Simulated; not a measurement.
# BN: gap against strain, [110]

BN in the cubic space group F4̄3m, a = 3.609 Å. The crystal was stretched or squeezed along [110] and left free in the directions perpendicular to that; bands by the unnamed code with r²SCAN. The gap is that between the band edges, searched over the whole zone.

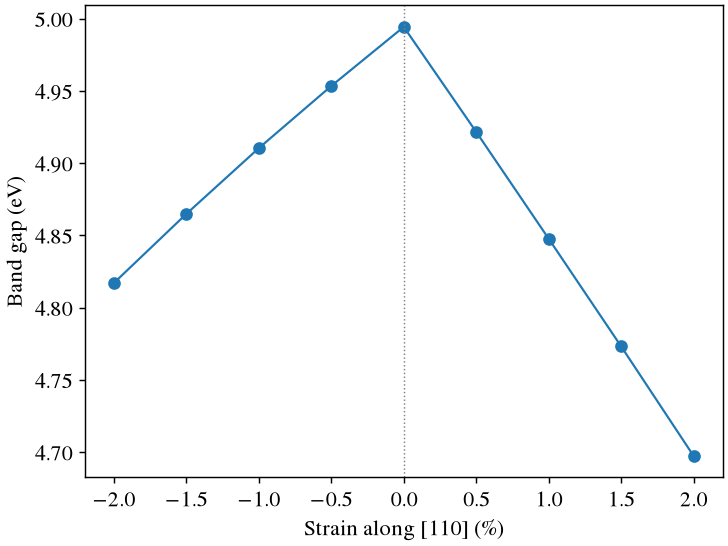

The gap is widest in the unstrained crystal, 4.99 eV, and narrows whichever way it is strained, by about 82 meV per percent of compression and 145 meV per percent of stretching at first. The kink at zero comes from the cubic symmetry: levels that coincide at rest part under strain, and one of them always moves into the gap. r²SCAN as a rule gives gaps that are too small; their change with strain is more reliable. BN usually takes another structure.

Values given without a source come from calculations.

Measured cost of this study's runs, whether or not they are used above (unnamed code, r2SCAN, BN, 2 atoms, k-mesh 8×8×8, cutoff 500 eV), all on 4 threads of Arm Neoverse V1, shared host:

| run | dense mesh | runs | wall time |
| --- | --- | --- | --- |
| SCF | – | 2 | 0.52 to 1 s each |
| cell relaxation | – | 2 | 1.5 to 1.6 s each |
| SCF, dense-mesh levels and bands, from a saved state | 16×16×16 | 1 | 1.1 s |
| SCF and states at listed k-points, from a saved state | – | 9 | 0.85 to 1.7 s each |
| relaxation of atoms | – | 16 | 2.5 to 3.3 s each |
| SCF, dense-mesh levels and bands, from a saved state | 8×8×8 | 8 | 1.4 to 1.6 s each |

Each time is that of one step. Some steps read the files of earlier runs, which need not all be listed here.
